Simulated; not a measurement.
B$_{2}$H$_{3}$: single-point calculation

System: B$_{2}$H$_{3}$, multiplicity 2, SMILES [BH]B.
Method: UHF-CCSD(T), frozen core/def2-TZVPP.

The geometry is a minimum found at another level. The geometry comes from this level: PBE0-D4/def2-TZVP.

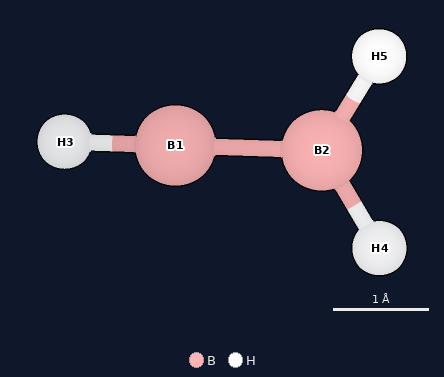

**Figure 1.** The structure (ball-and-stick view, seen at a tilt; atoms are numbered from 1 in the order of the input).

Input:
```yaml
crystal:
  periodic: [false, false, false]
  atoms:
    - {symbol: B, position_ang: [-0.150453, -0.848615, 0.389890]}
    - {symbol: B, position_ang: [0.097371, 0.552655, -0.254270]}
    - {symbol: H, position_ang: [-0.336936, -1.908877, 0.878016]}
    - {symbol: H, position_ang: [-0.554231, 0.921066, -1.191166]}
    - {symbol: H, position_ang: [0.944250, 1.283771, 0.177520]}
basis:
  gaussian: {orbitals: def2-TZVPP}
magnetization: {spin_polarized: true, initial_magnetization: 1}
correlation: {method: ccsd_t}
scf: {omitted_lower_state_checks: [cluster_reference]}
```

Run as:
```bash
dft run in.yaml --threads 2 --pin off --events-out ev --progress --plain --max-ram 4352MiB
```

Log:
```
Functional definition: HF
  name "HF"
  cite "Fock, Z. Phys. 61, 126 (1930) doi:10.1007/BF01340294"
  parent pbe
  exchange = exact_x
  correlation = 0
these checks for a lower state are left out or cut short: cluster_reference
607 factors; integrals over basis functions are off by at most 8.1e-4 eV
mean field evaluation 1: about -1387.3339 eV, gradient 1.2e1 eV
mean field evaluation 2: about -1387.3343 eV, gradient 1.2e1 eV
mean field evaluation 4: about -1388.6936 eV, gradient 1.5e0 eV
mean field evaluation 8: about -1388.7683 eV, gradient 7.8e-2 eV
mean field -1388.76840250 eV, -51.0362974508 hartree, gradient 1.3e-6 eV, S^2 0.758366; 0 other end points of the search recorded, 0 dependent functions left out
2 core orbitals not correlated: weight in the atoms' cores, before any rotation towards them, 1.000 or more for the frozen orbitals, at most 0.000 for the correlated occupied ones
reference -1388.76840250 eV, -51.0362974508 hartree; 5, 4 occupied and 97, 98 virtual orbitals, 607 factors
second order -4.89054755 eV of doubles, -0.00000000 eV of singles
cycle   1  -5.51972027 eV  change   -6.3e-1 eV  update   6.1e-2
cycle   2  -5.75316853 eV  change   -2.3e-1 eV  update   2.3e-2
cycle   3  -5.77488181 eV  change   -2.2e-2 eV  update   1.0e-2
cycle   4  -5.77372393 eV  change    1.2e-3 eV  update   5.1e-3
cycle   5  -5.77251695 eV  change    1.2e-3 eV  update   2.0e-3
cycle   6  -5.77277195 eV  change   -2.6e-4 eV  update   6.4e-4
cycle   7  -5.77285139 eV  change   -7.9e-5 eV  update   2.0e-4
cycle   8  -5.77286211 eV  change   -1.1e-5 eV  update   6.3e-5
cycle   9  -5.77285057 eV  change    1.2e-5 eV  update   2.5e-5
cycle  10  -5.77284841 eV  change    2.2e-6 eV  update   8.4e-6
```

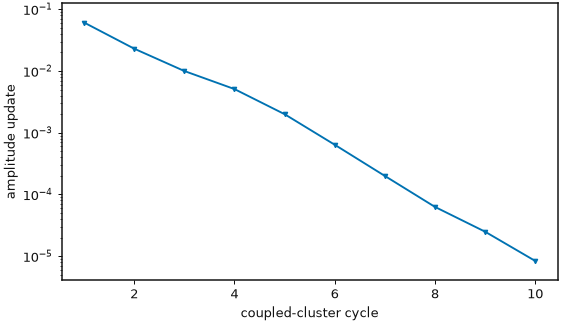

**Figure 2.** Convergence of the coupled-cluster equations: amplitude update against the coupled-cluster cycle. The residual falls at every step.

```
perturbative correction -0.18441581 eV, -0.0067771560 hartree
Total energy: -1394.72566672 eV, -51.2552228730 hartree
Checks for a lower state left out: cluster_reference
```

Results in brief:

```tsv
quantity	value
outcome	converged
total energy	−1394.7257 eV
mean-field energy	−1388.7684 eV
CCSD correlation	−5.7728 eV
(T) correction	−0.1844 eV
T1 diagnostic	0.019
⟨S²⟩	0.758
SCF solution under orbital rotations	stable
hardware	2 threads of Intel Xeon @ 2.50GHz, 11 GiB of memory available, shared host
wall time	6.5 s (CPU time 12 s)
peak memory	0.73 GiB
```
